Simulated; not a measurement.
# How the lattice of CaF₂ takes up heat

Fluorite (CaF₂, space group Fm3̄m, No. 225); a = 5.326 Å. The phonons behind the curve were computed with LDA from displaced atoms in supercells that cover an 8 × 8 × 8 mesh of wavevectors, at the computed lattice constants.

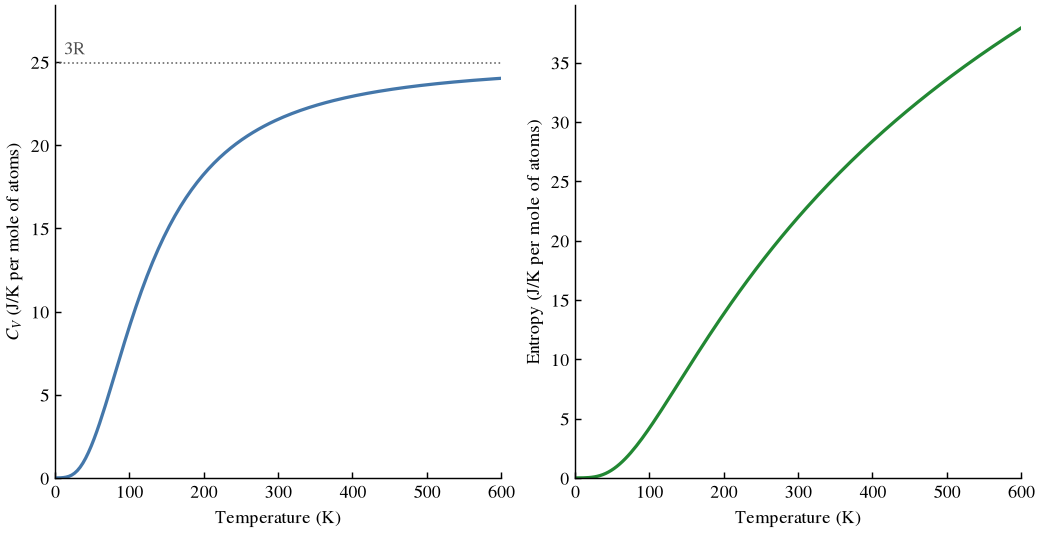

At 300 K the heat capacity is 21.6 J/K per mole of atoms, 86 % of the classical 3R = 24.9. Half of 3R is reached at 127 K and 90 % at 355 K. The highest phonon frequency is 487 cm⁻¹, which corresponds to 700 K: far below that temperature the stiffest modes are hardly excited. The vibrational entropy at 300 K is 21.9 J/K per mole of atoms. All of this is harmonic, at constant volume.

The run (finite-displacement phonons and thermal conductivity, LDA, CaF2, 3 atoms in the unit cell, k-mesh 8×8×8, cutoff 420 eV, q-mesh 8×8×8, third-order supercell 4×4×4, dense mesh 21×21×21) took 9.3 min on 1 × NVIDIA GB200 with 18 threads of Arm Neoverse V2, shared host.
